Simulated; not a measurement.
## CH6AlBr: geometry relaxation

CH6AlBr, computed with RKS PBE0-D4/def2-SVP.

The input holds or restrains some coordinates. Forces given for the steps count only the free coordinates. Figures and captions count atoms from 1; the log counts them from 0 in places.

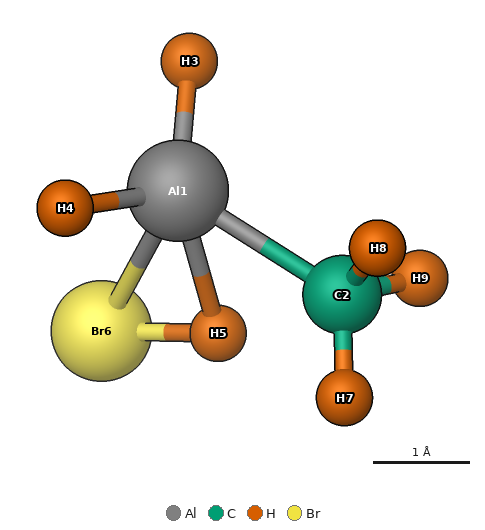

*The starting structure (ball-and-stick view, seen at a tilt; atoms are numbered from 1 in the order of the input). Sticks mark near contacts.*

**The input**
```yaml
crystal:
  periodic: [false, false, false]
  atoms:
    - {symbol: Al, position_ang: [-1.016700, 0.221100, -0.007500]}
    - {symbol: C, position_ang: [1.009000, 0.439400, -0.172800]}
    - {symbol: H, position_ang: [-1.826700, 0.046800, -1.318300]}
    - {symbol: H, position_ang: [-1.740800, 0.809500, 1.229600]}
    - {symbol: H, position_ang: [0.171900, -1.147900, 0.344000]}
    - {symbol: Br, position_ang: [-0.845000, -2.185700, 0.692400]}
    - {symbol: H, position_ang: [1.719300, 0.275100, 0.650300]}
    - {symbol: H, position_ang: [1.052800, 1.529900, -0.344500]}
    - {symbol: H, position_ang: [1.476200, 0.011800, -1.073300]}
basis:
  gaussian: {orbitals: def2-SVP}
hamiltonian: {xc: pbe0, dispersion: d4}
relax: {f_tol: 0.04, max_steps: 150, escape_saddle: false, constraints: [{distance: [0, 5]}, {distance: [1, 4]}, {distance: [0, 1]}, {distance: [4, 5]}]}
```

Launch command:
```bash
dft run in.yaml --threads 4 --pin off --events-out ev --progress --plain --max-ram 9574MiB
```

**Log**
```
Functional definition: PBE0
  name "PBE0"
  cite "Adamo & Barone, J. Chem. Phys. 110, 6158 (1999) doi:10.1063/1.478522"
  cite "Perdew, Burke & Ernzerhof, Phys. Rev. Lett. 77, 3865 (1996) doi:10.1103/PhysRevLett.77.3865"
  parent pbe
  parameter a = 0.25
  parameter kappa = 0.804
  parameter beta = 0.06672455060314922
  exchange = (1 - a)*pbe_x(kappa = kappa, mu = beta*pi^2/3) + a*exact_x
  correlation = pbe_c(beta = beta)
992 factors; integrals over basis functions are off by at most 3.9e-4 eV
mean field evaluation 1: about -77748.7978 eV, gradient 4.2e1 eV
mean field evaluation 2: about -77745.3683 eV, gradient 5.2e1 eV
mean field evaluation 4: about -77753.3837 eV, gradient 2.0e0 eV
mean field evaluation 8: about -77753.3959 eV, gradient 4.9e-2 eV
mean field -77753.39587563 eV, -2857.3845952849 hartree, gradient 7.8e-5 eV, S^2 0.000000; 0 other end points of the search recorded, 0 dependent functions left out
the calculation of the forces begins
reference -77753.39590439 eV, -2857.3845963415 hartree; 30, 30 occupied and 64, 64 virtual orbitals, 992 factors
relax step   1: F+E_penalty+E_count = -77753.53527819 eV  Δ(F+E_penalty+E_count) = +0.000e0 eV  max|allowed force component| = 6.330e-1 eV/Å  Δτ_max = 0.0000 Å  (23 SCF iters, accepted)
  distance Al 0 - Br 5 held at 2.512375 Å   reaction = -7.8864e-1 eV/Å
  distance C 1 - H 4 held at 1.867442 Å   reaction = +1.0545e-1 eV/Å
  distance Al 0 - C 1 held at 2.044123 Å   reaction = -6.5893e-2 eV/Å
  distance H 4 - Br 5 held at 1.494154 Å   reaction = -4.7986e-1 eV/Å
these checks for a lower state are left out or cut short: starts, cluster_reference, orbital_swaps, neighbouring_geometries, increment
992 factors; integrals over basis functions are off by at most 4.2e-4 eV
mean field evaluation 16: about -77753.4697 eV, gradient 5.8e0 eV
mean field -77753.53095189 eV, -2857.3895592457 hartree, gradient 8.8e-6 eV, S^2 0.000000; 0 other end points of the search recorded, 0 dependent functions left out
the calculation of the forces begins
reference -77753.53098040 eV, -2857.3895602933 hartree; 30, 30 occupied and 64, 64 virtual orbitals, 992 factors
relax step   2: F+E_penalty+E_count = -77753.67110823 eV  Δ(F+E_penalty+E_count) = -1.358e-1 eV  max|allowed force component| = 2.189e-1 eV/Å  Δτ_max = 0.1399 Å  (26 SCF iters, accepted)
  distance Al 0 - Br 5 held at 2.512375 Å   reaction = -8.1664e-1 eV/Å
  distance C 1 - H 4 held at 1.867442 Å   reaction = +9.8369e-2 eV/Å
  distance Al 0 - C 1 held at 2.044123 Å   reaction = +1.4500e-1 eV/Å
  distance H 4 - Br 5 held at 1.494154 Å   reaction = -3.8707e-1 eV/Å
these checks for a lower state are left out or cut short: starts, cluster_reference, orbital_swaps, neighbouring_geometries, increment
992 factors; integrals over basis functions are off by at most 4.1e-4 eV
mean field -77753.53901346 eV, -2857.3898555032 hartree, gradient 3.1e-5 eV, S^2 0.000000; 0 other end points of the search recorded, 0 dependent functions left out
the calculation of the forces begins
reference -77753.53904198 eV, -2857.3898565510 hartree; 30, 30 occupied and 64, 64 virtual orbitals, 992 factors
relax step   3: F+E_penalty+E_count = -77753.67947708 eV  Δ(F+E_penalty+E_count) = -8.369e-3 eV  max|allowed force component| = 5.767e-2 eV/Å  Δτ_max = 0.0365 Å  (23 SCF iters, accepted)
  distance Al 0 - Br 5 held at 2.512375 Å   reaction = -7.5511e-1 eV/Å
  distance C 1 - H 4 held at 1.867442 Å   reaction = +9.6939e-2 eV/Å
  distance Al 0 - C 1 held at 2.044123 Å   reaction = +1.9600e-1 eV/Å
  distance H 4 - Br 5 held at 1.494154 Å   reaction = -3.1375e-1 eV/Å
these checks for a lower state are left out or cut short: starts, cluster_reference, orbital_swaps, neighbouring_geometries, increment
992 factors; integrals over basis functions are off by at most 4.1e-4 eV
mean field evaluation 32: about -77753.5397 eV, gradient 7.2e-6 eV
mean field -77753.53974358 eV, -2857.3898823343 hartree, gradient 7.2e-6 eV, S^2 0.000000; 0 other end points of the search recorded, 0 dependent functions left out
the calculation of the forces begins
reference -77753.53977209 eV, -2857.3898833820 hartree; 30, 30 occupied and 64, 64 virtual orbitals, 992 factors
relax step   4: F+E_penalty+E_count = -77753.68024760 eV  Δ(F+E_penalty+E_count) = -7.705e-4 eV  max|allowed force component| = 2.225e-2 eV/Å  Δτ_max = 0.0110 Å  (22 SCF iters, accepted)
```

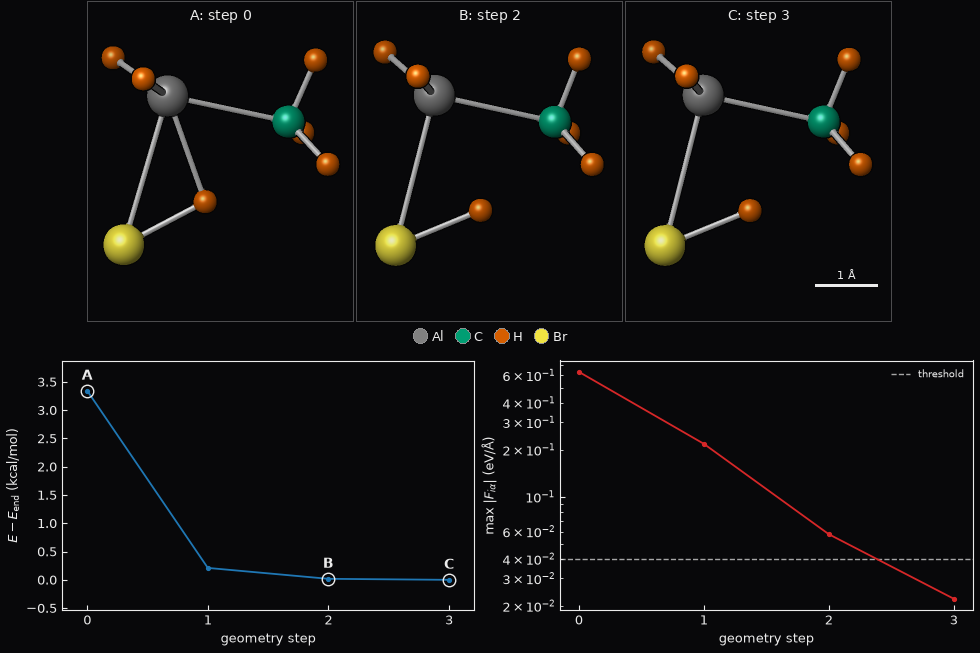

*Frames of the restrained relaxation (ball-and-stick view, seen at a tilt) above the curves, on which the letters mark them (the first geometry is step 0 here and step 1 in the log).*

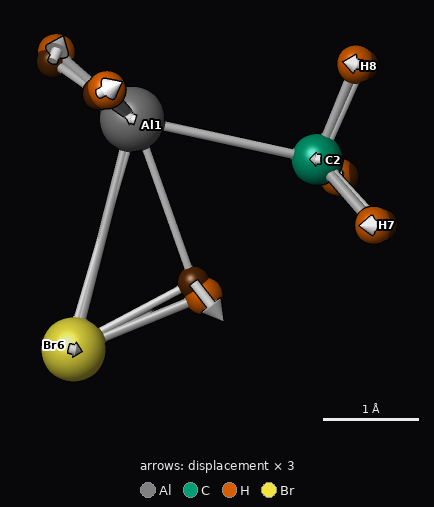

*Start (faint) and end (solid) with the displacements as white arrows, magnified 3 times (ball-and-stick view, seen at a tilt). The two geometries are laid on each other by the best rigid fit.*

The atom that moves furthest after the best rigid fit is H5 (0.18 Å). Largest moves by element: H 0.18 Å, Br 0.05 Å, C 0.04 Å, Al 0.04 Å. Distances before and after: Al1–H5 1.847 → 2.046 Å, Al1–H3 1.551 → 1.589 Å, C2–H8 1.105 → 1.109 Å. Among the angles that change: Al1–Br6–H5 46.9° → 54.5°, H3–Al1–H4 118.3° → 123.4°, C2–Al1–H4 119.2° → 114.5°. The energy falls by 3.34 kcal/mol in 3 geometry steps. The largest force component goes from 0.63 to 0.022 eV/Å. (Atoms are counted from 1 in the order of the input.)

```
  distance Al 0 - Br 5 held at 2.512375 Å   reaction = -7.6889e-1 eV/Å
  distance C 1 - H 4 held at 1.867442 Å   reaction = +1.0814e-1 eV/Å
  distance Al 0 - C 1 held at 2.044123 Å   reaction = +2.0110e-1 eV/Å
  distance H 4 - Br 5 held at 1.494154 Å   reaction = -2.7068e-1 eV/Å
992 factors; integrals over basis functions are off by at most 4.1e-4 eV
mean field -77753.53974358 eV, -2857.3898823343 hartree, gradient 7.2e-6 eV, S^2 0.000000; 1 other end points of the search recorded, 0 dependent functions left out
the calculation of the forces begins
reference -77753.53977209 eV, -2857.3898833820 hartree; 30, 30 occupied and 64, 64 virtual orbitals, 992 factors
Total energy: -77753.68027611 eV, -2857.3950468097 hartree
Atom 0 at    -1.057036     0.215845    -0.016955 Å, force     0.103775     0.749794    -0.237614 eV/Å
Atom 1 at     0.970058     0.420824    -0.182224 Å, force    -0.253543    -0.106902     0.033464 eV/Å
Atom 2 at    -1.808282     0.121395    -1.413426 Å, force    -0.005208    -0.000184    -0.000036 eV/Å
Atom 3 at    -1.685753     0.901137     1.270989 Å, force     0.000414     0.001172     0.003690 eV/Å
Atom 4 at     0.326032    -1.237252     0.386418 Å, force     0.242896     0.275068    -0.084396 eV/Å
Atom 5 at    -0.792337    -2.180520     0.689721 Å, force    -0.112997    -0.905203     0.267011 eV/Å
Atom 6 at     1.637154     0.252943     0.679834 Å, force     0.003252     0.002012     0.010954 eV/Å
Atom 7 at     0.976384     1.519400    -0.332413 Å, force     0.022254    -0.013673     0.004991 eV/Å
Atom 8 at     1.433780    -0.013771    -1.082045 Å, force    -0.000844    -0.002085     0.001937 eV/Å
Dipole moment:     0.302220    -0.202136     0.053736 e Å
```

**Trajectory as extended XYZ (Å, eV, eV/Å), 4 frames, from step=1 to step=4**
```
9
Properties=species:S:1:pos:R:3:forces:R:3 step=1 energy=-77753.53528
Al   -1.0167    0.2211   -0.0075   -0.1640   0.8520  -0.2387
C     1.0090    0.4394   -0.1728   -0.0119  -0.2134  -0.1277
H    -1.8267    0.0468   -1.3183   -0.0919   0.0399  -0.6042
H    -1.7408    0.8095    1.2296   -0.0557   0.3547   0.5138
H     0.1719   -1.1479    0.3440    1.0068   0.0312  -0.0203
Br   -0.8450   -2.1857    0.6924   -0.2038  -0.9811   0.2935
H     1.7193    0.2751    0.6503   -0.1428  -0.1001   0.2262
H     1.0528    1.5299   -0.3445   -0.2043   0.1644   0.0395
H     1.4762    0.0118   -1.0733   -0.1324  -0.1476  -0.0822
9
Properties=species:S:1:pos:R:3:forces:R:3 step=2 energy=-77753.67111
Al   -1.0554    0.1957   -0.0040    0.0327   0.9186  -0.3258
C     0.9679    0.4258   -0.1825   -0.1904  -0.0735   0.0012
H    -1.7736    0.1184   -1.4184   -0.0531  -0.0353   0.0215
H    -1.6744    0.9078    1.2728   -0.0242  -0.0385   0.0207
H     0.2868   -1.2206    0.3769    0.4664   0.3196  -0.1064
Br   -0.7927   -2.2010    0.7022   -0.2022  -0.8965   0.2691
H     1.6401    0.2476    0.6718    0.0376   0.0316   0.0409
H     0.9729    1.5306   -0.3319   -0.0423  -0.2189   0.0639
H     1.4286   -0.0042   -1.0869   -0.0245  -0.0071   0.0149
9
Properties=species:S:1:pos:R:3:forces:R:3 step=3 energy=-77753.67948
Al   -1.0552    0.2157   -0.0159    0.0924   0.7352  -0.2255
C     0.9721    0.4198   -0.1795   -0.2581  -0.0902   0.0068
H    -1.8014    0.1188   -1.4158   -0.0004   0.0086   0.0135
H    -1.6819    0.9014    1.2733   -0.0016   0.0027  -0.0084
H     0.3189   -1.2373    0.3815    0.2772   0.2998  -0.0864
Br   -0.7971   -2.1812    0.6912   -0.1364  -0.9216   0.2701
H     1.6456    0.2569    0.6783   -0.0133   0.0083   0.0174
H     0.9654    1.5196   -0.3319    0.0428  -0.0577   0.0077
H     1.4336   -0.0137   -1.0813   -0.0025   0.0149   0.0049
9
Properties=species:S:1:pos:R:3:forces:R:3 step=4 energy=-77753.68025
Al   -1.0570    0.2158   -0.0170    0.1038   0.7498  -0.2376
C     0.9701    0.4208   -0.1822   -0.2535  -0.1069   0.0335
H    -1.8083    0.1214   -1.4134   -0.0052  -0.0002   0.0000
H    -1.6858    0.9011    1.2710    0.0004   0.0012   0.0037
H     0.3260   -1.2373    0.3864    0.2429   0.2751  -0.0844
Br   -0.7923   -2.1805    0.6897   -0.1130  -0.9052   0.2670
H     1.6372    0.2529    0.6798    0.0033   0.0020   0.0110
H     0.9764    1.5194   -0.3324    0.0223  -0.0137   0.0050
H     1.4338   -0.0138   -1.0820   -0.0008  -0.0021   0.0019
```

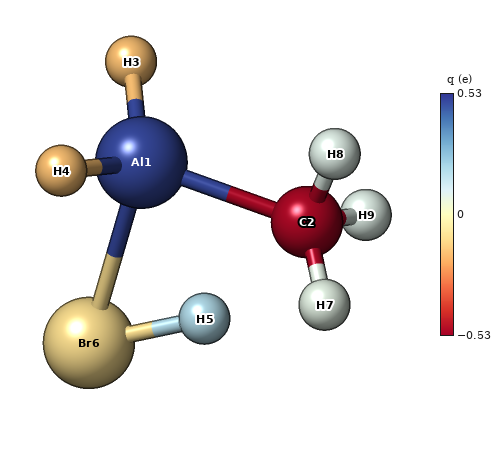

*Mulliken charges, as the colour of each atom (ball-and-stick view, seen at a tilt; atoms are numbered from 1 in the order of the input).*

By element: Al +0.50, C −0.51, H −0.17 to +0.19 and Br −0.10 e.

**Summary**

- outcome: converged under the restraints of the input
- total energy: −77753.6803 eV
- mean-field energy: −77753.5398 eV
- dispersion energy: −0.1405 eV
- SCF solution under orbital rotations: stable
- largest force (length of the vector) at the end, held atoms and coordinates included: 0.951 eV/Å
- dipole moment: 1.77 D
- hardware: 4 threads of Arm Neoverse V1, 23 GiB of memory available, shared host
- wall time: 6.5 s (CPU time 21 s)
- peak memory: 0.2 GiB
